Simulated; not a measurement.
# Energy along a hop: V_F in KAsF₆

An F vacancy in KAsF₆ (R3̄), in a supercell of 64 atoms with charge +1. A path for an F atom between two relaxed sites was found by the nudged elastic band method with three images, the highest of which climbs to the saddle (PBEsol). Points are images; the line only guides the eye.

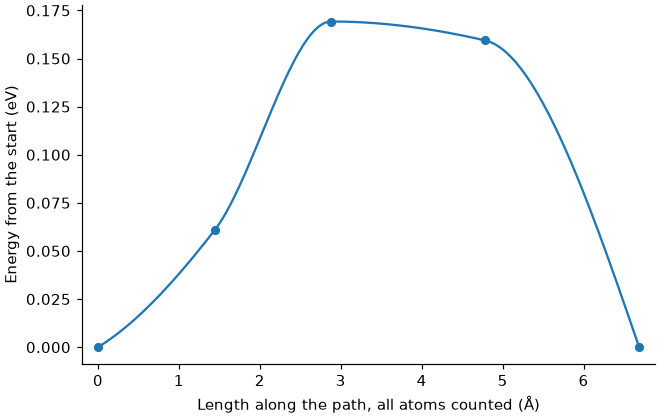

The barrier is 0.17 eV, the same both ways to within 0.01 eV. At the highest image the moving F atom is 1.80 Å from its nearest neighbour, an As atom, against 1.76 Å at the start. With an assumed attempt frequency of 10¹³ per second, that means about 7.4 × 10¹⁰ hops per second at 400 K. Charged cells stand in a uniform background. The host's structure is taken as given; whether KAsF₆ has it at room conditions isn't tested.

Values given without a source come from calculations.

Run time: 21 s on 1 × NVIDIA GB200 (shared by up to 2 runs) with 32 threads of Arm Neoverse V2, shared host (nudged elastic band, PBEsol, K8As8F47, 63 atoms, charge +1, k-mesh 1×1×1, cutoff 420 eV).
